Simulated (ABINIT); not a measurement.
# MgF2 (Sellaite): G0W0 with ABINIT, start to end, part 2 of 3

Aim: the G0W0 gap of MgF2 (Sellaite) on PBEsol, step by step.

ABINIT 10.8.3; PBEsol and many-body steps on it, plane waves. Known limits of the many-body steps: not at the basis limit; coarse k mesh.

So far. Step 2 (Ground state): The gap is direct, at Γ.

## (3) Bands along the symmetry lines

Level of this step: DFT, PBEsol, plane waves, norm-conserving pseudopotentials (ABINIT).

Levels along a band path, at the cheap level, show where the edges lie and whether the meshes to come will hold them.

File run.abi:

```
acell 3*1.0 Angstrom
rprim 
  4.625000000000 0.000000000000 0.000000000000
  0.000000000000 4.625000000000 0.000000000000
  0.000000000000 0.000000000000 3.052000000000
ntypat 2
znucl 12 9
natom 6
typat 1 1 2 2 2 2
xred 
  0.000000000000 0.000000000000 0.000000000000
  0.500000000000 0.500000000000 0.500000000000
  0.303000000000 0.303000000000 0.000000000000
  0.197000000000 0.803000000000 0.500000000000
  0.697000000000 0.697000000000 0.000000000000
  0.803000000000 0.197000000000 0.500000000000
pp_dirpath "pseudos"
pseudos "Mg.upf, F.upf"
ecut 38
iscf -2
irdden 1
kptopt 0
nkpt 75
kpt 
  0.00000000 0.00000000 0.00000000
  0.00000000 0.06250000 0.00000000
  0.00000000 0.12500000 0.00000000
  0.00000000 0.18750000 0.00000000
  0.00000000 0.25000000 0.00000000
  0.00000000 0.31250000 0.00000000
  0.00000000 0.37500000 0.00000000
  0.00000000 0.43750000 0.00000000
  0.00000000 0.50000000 0.00000000
  0.06250000 0.50000000 0.00000000
  0.12500000 0.50000000 0.00000000
  0.18750000 0.50000000 0.00000000
  0.25000000 0.50000000 0.00000000
  0.31250000 0.50000000 0.00000000
  0.37500000 0.50000000 0.00000000
  0.43750000 0.50000000 0.00000000
  0.50000000 0.50000000 0.00000000
  0.43750000 0.43750000 0.00000000
  0.37500000 0.37500000 0.00000000
  0.31250000 0.31250000 0.00000000
  0.25000000 0.25000000 0.00000000
  0.18750000 0.18750000 0.00000000
  0.12500000 0.12500000 0.00000000
  0.06250000 0.06250000 0.00000000
  0.00000000 0.00000000 0.00000000
  0.00000000 0.00000000 0.06250000
  0.00000000 0.00000000 0.12500000
  0.00000000 0.00000000 0.18750000
  0.00000000 0.00000000 0.25000000
  0.00000000 0.00000000 0.31250000
  0.00000000 0.00000000 0.37500000
  0.00000000 0.00000000 0.43750000
  0.00000000 0.00000000 0.50000000
  0.00000000 0.06250000 0.50000000
  0.00000000 0.12500000 0.50000000
  0.00000000 0.18750000 0.50000000
  0.00000000 0.25000000 0.50000000
  0.00000000 0.31250000 0.50000000
  0.00000000 0.37500000 0.50000000
  0.00000000 0.43750000 0.50000000
  0.00000000 0.50000000 0.50000000
  0.06250000 0.50000000 0.50000000
  0.12500000 0.50000000 0.50000000
  0.18750000 0.50000000 0.50000000
  0.25000000 0.50000000 0.50000000
  0.31250000 0.50000000 0.50000000
  0.37500000 0.50000000 0.50000000
  0.43750000 0.50000000 0.50000000
  0.50000000 0.50000000 0.50000000
  0.43750000 0.43750000 0.50000000
  0.37500000 0.37500000 0.50000000
  0.31250000 0.31250000 0.50000000
  0.25000000 0.25000000 0.50000000
  0.18750000 0.18750000 0.50000000
  0.12500000 0.12500000 0.50000000
  0.06250000 0.06250000 0.50000000
  0.00000000 0.00000000 0.50000000
  0.00000000 0.50000000 0.00000000
  0.00000000 0.50000000 0.06250000
  0.00000000 0.50000000 0.12500000
  0.00000000 0.50000000 0.18750000
  0.00000000 0.50000000 0.25000000
  0.00000000 0.50000000 0.31250000
  0.00000000 0.50000000 0.37500000
  0.00000000 0.50000000 0.43750000
  0.00000000 0.50000000 0.50000000
  0.50000000 0.50000000 0.00000000
  0.50000000 0.50000000 0.06250000
  0.50000000 0.50000000 0.12500000
  0.50000000 0.50000000 0.18750000
  0.50000000 0.50000000 0.25000000
  0.50000000 0.50000000 0.31250000
  0.50000000 0.50000000 0.37500000
  0.50000000 0.50000000 0.43750000
  0.50000000 0.50000000 0.50000000
istwfk *1
nband 31
nbdbuf 2
tolwfr 1e-08
nstep 40
prtwf 0
prtvol 0
indata_prefix "in"
outdata_prefix "out"
tmpdata_prefix "tmp"
```

Launch:

```console
> OMP_NUM_THREADS=1 mpirun -n 8 abinit run.abi > log
```

Numbers of over 12 decimals in the logs are rounded to 6 here.

What it wrote:

```text
.Version 10.8.3 of ABINIT. v10.8.2 released Aug 2026.

 Symmetries : space group P4_2/m n m (#136); Bravais tP (primitive tetrag.)
[... echo of the input left out ...]
== DATASET  1 ==================================================================
-   mpi_nproc: 8, omp_nthreads: 1 (-1 if OMP is not activated)

--- !DatasetInfo
iteration_state: {dtset: 1, }
dimensions: {natom: 6, nkpt: 75, mband: 31, nsppol: 1, nspinor: 1, nspden: 1, mpw: 4968, }
cutoff_energies: {ecut:  38.0, pawecutdg:  -1.0, }
electrons: {nelect:   4.80000000E+01, charge:   0.00000000E+00, occopt:   1.00000000E+00, tsmear:   1.00000000E-02, }

 Real(R)+Recip(G) space primitive vectors, cartesian coordinates (Bohr,Bohr^-1):
 R(1)=  8.7399833  0.0000000  0.0000000  G(1)=  0.1144167  0.0000000  0.0000000
 R(2)=  0.0000000  8.7399833  0.0000000  G(2)=  0.0000000  0.1144167  0.0000000
 R(3)=  0.0000000  0.0000000  5.7674441  G(3)=  0.0000000  0.0000000  0.1733870
 Unit cell volume ucvol=  4.4055954E+02 bohr^3
 Angles (23,13,12)=  9.00000000E+01  9.00000000E+01  9.00000000E+01 degrees

 getcut: wavevector=  0.0000  0.0000  0.0000  ngfft=  50  50  36
         ecut(hartree)=     38.000   => boxcut(ratio)=   2.06159

--- Pseudopotential description ------------------------------------------------
- Mg Generated using ONCVPSP code by D. R. Hamann
- 12.00000  10.00000  180301                  znucl, zion, pspdat
12 -116133 1 -1 1510                          pspcod,pspxc,lmax,lloc,mmax
     nproj     2     2     0
  pspatm : epsatm=    9.18226799
         --- l  ekb(1:nproj) -->
             0    2.230603   -0.826587
             1   -6.503151   -2.501445
 pspatm: atomic psp has been read  and splines computed

- F Generated using ONCVPSP code by D. R. Hamann
-  9.00000   7.00000  180301                  znucl, zion, pspdat
12 -116133 2 -1 832                           pspcod,pspxc,lmax,lloc,mmax
     nproj     2     2     1
  pspatm : epsatm=    4.89824381
         --- l  ekb(1:nproj) -->
             0    6.506434    1.065875
[...]
2   -2.394754
 pspatm: atomic psp has been read  and splines computed

--------------------------------------------------------------------------------

================================================================================
 prteigrs : about to open file out_EIG
 Non-SCF case, kpt    1 (  0.00000  0.00000  0.00000), residuals and eigenvalues=
  7.86E-09  3.21E-09  2.26E-09  5.25E-09  1.88E-09  4.02E-09  8.43E-09  7.72E-10
  3.38E-09  1.44E-09  5.65E-09  3.11E-09  2.16E-09  4.44E-09  3.97E-09  6.35E-09
  4.91E-09  3.08E-09  1.65E-09  5.09E-09  1.96E-09  2.15E-09  3.62E-09  2.16E-09
  1.67E-09  4.37E-09  7.17E-09  3.61E-09  5.52E-09  2.67E-06  5.25E-09
 -2.5918E+00 -2.5917E+00 -1.3785E+00 -1.3785E+00 -1.3775E+00 -1.3775E+00
 -1.3774E+00 -1.3772E+00 -7.5688E-01 -7.2571E-01 -7.2571E-01 -7.2328E-01
[...]
-5.2913E-02 -5.2913E-02 -2.3187E-02 -2.3187E-02 -1.8662E-02 -1.8662E-02
  4.8321E-01  4.8321E-01  4.8361E-01  4.8361E-01  5.2988E-01  5.3035E-01
  5.4701E-01

--- !ResultsGS
iteration_state: {dtset: 1, }
comment   : Summary of ground state results
lattice_vectors:
- [  8.7399833,   0.0000000,   0.0000000, ]
- [  0.0000000,   8.7399833,   0.0000000, ]
- [  0.0000000,   0.0000000,   5.7674441, ]
lattice_lengths: [   8.73998,    8.73998,    5.76744, ]
lattice_angles: [ 90.000,  90.000,  90.000, ] # degrees, (23, 13, 12)
lattice_volume:   4.4055954E+02
convergence: {deltae:  0.000E+00, res2:  0.000E+00, residm:  9.932E-09, diffor:  0.000E+00, }
etotal    :  -2.17283944E+02
entropy   :   0.00000000E+00
fermie    :  -7.56472150E-04
cartesian_stress_tensor: null
pressure_GPa: null
xred      :
- [  0.0000E+00,   0.0000E+00,   0.0000E+00, Mg]
- [  5.0000E-01,   5.0000E-01,   5.0000E-01, Mg]
- [  3.0300E-01,   3.0300E-01,   0.0000E+00,  F]
- [  1.9700E-01,   8.0300E-01,   5.0000E-01,  F]
- [  6.9700E-01,   6.9700E-01,   0.0000E+00,  F]
- [  8.0300E-01,   1.9700E-01,   5.0000E-01,  F]
cartesian_forces: null
force_length_stats: {min: null, max: null, mean: null, }

 Integrated electronic density in atomic spheres:
 ------------------------------------------------
 Atom  Sphere_radius  Integrated_density
[...]
================================================================================

 ----iterations are completed or convergence reached----

 Mean square residual over all n,k,spin=   44.788E-10; max=  99.319E-10
 reduced coordinates (array xred) for    6 atoms
[...]
0.697000000000      0.697000000000      0.000000000000
       0.803000000000      0.197000000000      0.500000000000

 cartesian coordinates (angstrom) at end:
    1      0.000000     0.000000     0.000000
    2      2.312500     2.312500     1.526000
    3      1.401375     1.401375     0.000000
    4      0.911125     3.713875     1.526000
    5      3.223625     3.223625     0.000000
    6      3.713875     0.911125     1.526000
 length scales=  1.889726125908  1.889726125908  1.889726125908 bohr
              =  1.000000000000  1.000000000000  1.000000000000 angstroms
 prteigrs : about to open file out_EIG
 Eigenvalues (hartree) for nkpt=  75  k points:
 kpt#   1, nband= 31, wtk=  1.00000, kpt=  0.0000  0.0000  0.0000 (reduced coord)
[...]
kpt#   2, nband= 31, wtk=  1.00000, kpt=  0.0000  0.0625  0.0000 (reduced coord)
[...]
kpt#   3, nband= 31, wtk=  1.00000, kpt=  0.0000  0.1250  0.0000 (reduced coord)
[...]
kpt#  74, nband= 31, wtk=  1.00000, kpt=  0.5000  0.5000  0.4375 (reduced coord)
[...]
0.47742    0.47742    0.47959    0.47959    0.53708    0.53763    0.55132
 kpt#  75, nband= 31, wtk=  1.00000, kpt=  0.5000  0.5000  0.5000 (reduced coord)
[...]
-0.73145   -0.73145   -0.72502   -0.72502   -0.14040   -0.14040   -0.11317   -0.11317
  -0.05532   -0.05532   -0.05291   -0.05291   -0.02319   -0.02319   -0.01866   -0.01866
   0.48321    0.48321    0.48361    0.48361    0.52988    0.53035    0.54701

== END DATASET(S) ==============================================================
================================================================================

 -outvars: echo values of variables after computation  --------
            nband          31
             nkpt          75
          spgroup         136
 [... the other variables as echoed above ...]

 Calculation completed.
```

The job ended after 29 s (8 MPI ranks of Arm Neoverse V1, shared host; peak memory 0.67 GiB; 3.8 min of CPU time).

Numbers from this step:

| Item | Value |
| --- | --- |
| gap | 6.970 eV |
| k of the valence top | 0, 0, 0 |
| k of the conduction bottom | 0, 0, 0 |
| least direct gap | 6.970 eV |

The gap is 6.970 eV, as in the run before at this level.

Electronic bands along the path, in eV, zero at the top of the highest filled band:

| point | band 21 | band 22 | band 23 | band 24 | band 25 | band 26 | band 27 | band 28 |
| --- | --- | --- | --- | --- | --- | --- | --- | --- |
| Γ | -0.74 | -0.33 | -0.33 | 0.00 | 6.97 | 12.09 | 12.09 | 13.61 |
| X | -0.99 | -0.99 | -0.38 | -0.38 | 9.37 | 9.37 | 13.35 | 13.35 |
| M | -0.97 | -0.97 | -0.78 | -0.78 | 11.10 | 11.10 | 11.15 | 11.15 |
| Γ | -0.74 | -0.33 | -0.33 | 0.00 | 6.97 | 12.09 | 12.09 | 13.61 |
| Z | -1.16 | -1.16 | -0.86 | -0.86 | 11.69 | 11.69 | 14.78 | 14.78 |
| R | -0.74 | -0.74 | -0.67 | -0.67 | 12.59 | 12.59 | 13.33 | 13.33 |
| A | -0.61 | -0.61 | -0.49 | -0.49 | 13.17 | 13.17 | 13.18 | 13.18 |
| Z | -1.16 | -1.16 | -0.86 | -0.86 | 11.69 | 11.69 | 14.78 | 14.78 |
| jump to X | -0.99 | -0.99 | -0.38 | -0.38 | 9.37 | 9.37 | 13.35 | 13.35 |
| R | -0.74 | -0.74 | -0.67 | -0.67 | 12.59 | 12.59 | 13.33 | 13.33 |
| jump to M | -0.97 | -0.97 | -0.78 | -0.78 | 11.10 | 11.10 | 11.15 | 11.15 |
| A | -0.61 | -0.61 | -0.49 | -0.49 | 13.17 | 13.17 | 13.18 | 13.18 |

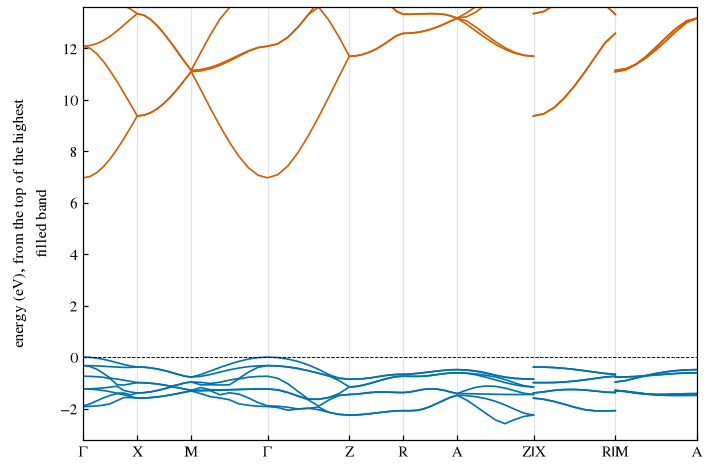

Electronic bands along the path; lines of filled and empty bands in two colours.

## (4) Empty states on the mesh, 2×2×4 mesh, 73 bands

The sums over transitions need many empty states on a uniform mesh; this step solves for them.

File run.abi:

```
acell 3*1.0 Angstrom
rprim 
  4.625000000000 0.000000000000 0.000000000000
  0.000000000000 4.625000000000 0.000000000000
  0.000000000000 0.000000000000 3.052000000000
ntypat 2
znucl 12 9
natom 6
typat 1 1 2 2 2 2
xred 
  0.000000000000 0.000000000000 0.000000000000
  0.500000000000 0.500000000000 0.500000000000
  0.303000000000 0.303000000000 0.000000000000
  0.197000000000 0.803000000000 0.500000000000
  0.697000000000 0.697000000000 0.000000000000
  0.803000000000 0.197000000000 0.500000000000
pp_dirpath "pseudos"
pseudos "Mg.upf, F.upf"
ecut 38
ngkpt 2 2 4
nshiftk 1
shiftk 0 0 0
kptopt 1
chksymbreak 0
iscf -2
irdden 1
istwfk *1
nband 73
nbdbuf 6
tolwfr 1e-09
nstep 60
prtvol 0
indata_prefix "in"
outdata_prefix "out"
tmpdata_prefix "tmp"
```

What it wrote:

```text
.Version 10.8.3 of ABINIT. v10.8.2 released Aug 2026.

 Symmetries : space group P4_2/m n m (#136); Bravais tP (primitive tetrag.)
[... echo of the input left out ...]
== DATASET  1 ==================================================================
-   mpi_nproc: 8, omp_nthreads: 1 (-1 if OMP is not activated)
-    --> not optimal distribution: autoparal keyword recommended in input file <--

--- !DatasetInfo
iteration_state: {dtset: 1, }
dimensions: {natom: 6, nkpt: 9, mband: 73, nsppol: 1, nspinor: 1, nspden: 1, mpw: 4960, }
cutoff_energies: {ecut:  38.0, pawecutdg:  -1.0, }
electrons: {nelect:   4.80000000E+01, charge:   0.00000000E+00, occopt:   1.00000000E+00, tsmear:   1.00000000E-02, }

 Real(R)+Recip(G) space primitive vectors, cartesian coordinates (Bohr,Bohr^-1):
 R(1)=  8.7399833  0.0000000  0.0000000  G(1)=  0.1144167  0.0000000  0.0000000
 R(2)=  0.0000000  8.7399833  0.0000000  G(2)=  0.0000000  0.1144167  0.0000000
 R(3)=  0.0000000  0.0000000  5.7674441  G(3)=  0.0000000  0.0000000  0.1733870
 Unit cell volume ucvol=  4.4055954E+02 bohr^3
 Angles (23,13,12)=  9.00000000E+01  9.00000000E+01  9.00000000E+01 degrees

 getcut: wavevector=  0.0000  0.0000  0.0000  ngfft=  50  50  36
         ecut(hartree)=     38.000   => boxcut(ratio)=   2.06159

--- Pseudopotential description ------------------------------------------------
- Mg Generated using ONCVPSP code by D. R. Hamann
- 12.00000  10.00000  180301                  znucl, zion, pspdat
12 -116133 1 -1 1510                          pspcod,pspxc,lmax,lloc,mmax
     nproj     2     2     0
  pspatm : epsatm=    9.18226799
         --- l  ekb(1:nproj) -->
             0    2.230603   -0.826587
             1   -6.503151   -2.501445
 pspatm: atomic psp has been read  and splines computed

- F Generated using ONCVPSP code by D. R. Hamann
-  9.00000   7.00000  180301                  znucl, zion, pspdat
12 -116133 2 -1 832                           pspcod,pspxc,lmax,lloc,mmax
     nproj     2     2     1
  pspatm : epsatm=    4.89824381
         --- l  ekb(1:nproj) -->
             0    6.506434    1.065875
[...]
2   -2.394754
 pspatm: atomic psp has been read  and splines computed

--------------------------------------------------------------------------------

================================================================================
 prteigrs : about to open file out_EIG
 Non-SCF case, kpt    1 (  0.00000  0.00000  0.00000), residuals and eigenvalues=
  5.45E-10  6.06E-10  9.44E-11  7.83E-10  8.89E-11  7.61E-10  9.37E-11  6.27E-11
  3.99E-10  1.45E-10  4.89E-10  5.30E-10  2.51E-10  9.72E-11  9.06E-11  2.03E-10
  5.16E-11  6.14E-10  6.81E-11  8.03E-10  8.18E-11  9.14E-11  1.44E-10  8.80E-11
[...]
1.72E-04
 -2.5918E+00 -2.5917E+00 -1.3785E+00 -1.3785E+00 -1.3775E+00 -1.3775E+00
 -1.3774E+00 -1.3772E+00 -7.5688E-01 -7.2571E-01 -7.2571E-01 -7.2328E-01
 -1.5222E-01 -9.3456E-02 -7.8472E-02 -7.8472E-02 -7.1375E-02 -7.0402E-02
[...]
1.4290E+00  1.4712E+00  1.4842E+00  1.4973E+00  1.5049E+00  1.5049E+00
  1.5286E+00  1.5882E+00  1.5882E+00  1.6797E+00  1.7118E+00  1.7550E+00
  1.7559E+00
 prteigrs : prtvol=0 or 1, do not print more k-points.

--- !ResultsGS
iteration_state: {dtset: 1, }
comment   : Summary of ground state results
lattice_vectors:
- [  8.7399833,   0.0000000,   0.0000000, ]
- [  0.0000000,   8.7399833,   0.0000000, ]
- [  0.0000000,   0.0000000,   5.7674441, ]
lattice_lengths: [   8.73998,    8.73998,    5.76744, ]
lattice_angles: [ 90.000,  90.000,  90.000, ] # degrees, (23, 13, 12)
lattice_volume:   4.4055954E+02
convergence: {deltae:  0.000E+00, res2:  0.000E+00, residm:  9.922E-10, diffor:  0.000E+00, }
etotal    :  -2.17283944E+02
entropy   :   0.00000000E+00
fermie    :  -7.56472150E-04
cartesian_stress_tensor: null
pressure_GPa: null
xred      :
- [  0.0000E+00,   0.0000E+00,   0.0000E+00, Mg]
- [  5.0000E-01,   5.0000E-01,   5.0000E-01, Mg]
- [  3.0300E-01,   3.0300E-01,   0.0000E+00,  F]
- [  1.9700E-01,   8.0300E-01,   5.0000E-01,  F]
- [  6.9700E-01,   6.9700E-01,   0.0000E+00,  F]
- [  8.0300E-01,   1.9700E-01,   5.0000E-01,  F]
cartesian_forces: null
force_length_stats: {min: null, max: null, mean: null, }

 Integrated electronic density in atomic spheres:
 ------------------------------------------------
 Atom  Sphere_radius  Integrated_density
[...]
================================================================================

 ----iterations are completed or convergence reached----

 Mean square residual over all n,k,spin=   39.127E-11; max=  99.222E-11
 reduced coordinates (array xred) for    6 atoms
[...]
0.697000000000      0.697000000000      0.000000000000
       0.803000000000      0.197000000000      0.500000000000

 cartesian coordinates (angstrom) at end:
    1      0.000000     0.000000     0.000000
    2      2.312500     2.312500     1.526000
    3      1.401375     1.401375     0.000000
    4      0.911125     3.713875     1.526000
    5      3.223625     3.223625     0.000000
    6      3.713875     0.911125     1.526000
 length scales=  1.889726125908  1.889726125908  1.889726125908 bohr
              =  1.000000000000  1.000000000000  1.000000000000 angstroms
 prteigrs : about to open file out_EIG
 Eigenvalues (hartree) for nkpt=   9  k points:
 kpt#   1, nband= 73, wtk=  0.06250, kpt=  0.0000  0.0000  0.0000 (reduced coord)
[...]
1.38511    1.40634    1.40634    1.42326    1.42898    1.47121    1.48421    1.49735
   1.50488    1.50488    1.52861    1.58816    1.58816    1.67971    1.71176    1.75500
   1.75589
 prteigrs : prtvol=0 or 1, do not print more k-points.

== END DATASET(S) ==============================================================
================================================================================

 -outvars: echo values of variables after computation  --------
            nband          73
             nkpt           9
          spgroup         136
 [... the other variables as echoed above ...]

 Calculation completed.
```

The job ended after 15 s (8 MPI ranks; peak memory 0.55 GiB).

Numbers from this step:

```yaml
gap: 6.970 eV
k_of_the_valence_top: 0, 0, 0
k_of_the_conduction_bottom: 0, 0, 0
least_direct_gap: 6.970 eV
k_points_computed: 9
lowest_point_of_the_top_converged_band_above_the_valence_top: 41.62 eV
```

On this mesh the gap is 6.970 eV.

(Continued in part 3 of 3.)

[Paths, hosts, dates, memory and timing lines, banners, echoed tables and standing remarks are left out of the program output.]

[Logs are printed without paths, hosts, clocks, repeated set-up lines and the standing remarks that a program may print on its own settings, such as how far it seeks lower states.]

[Runs of the session that timed out or met a known fault of the program may be left out.]

[Hosts, paths, dates, database ids (printed as entryN), source tags and the programs' standing remarks are cut or masked in the printed files.]

[G0W0 gaps are taken among the corrected bands and points alone; a level outside them can change the order at an edge.]

[Where the unnamed code stands beside ABINIT at settings called matched, ABINIT's density can come from a denser mesh and the files from another edition; pairs whose starting gaps differed by over 0.03 eV were left out, so agreement reads better than it is.]
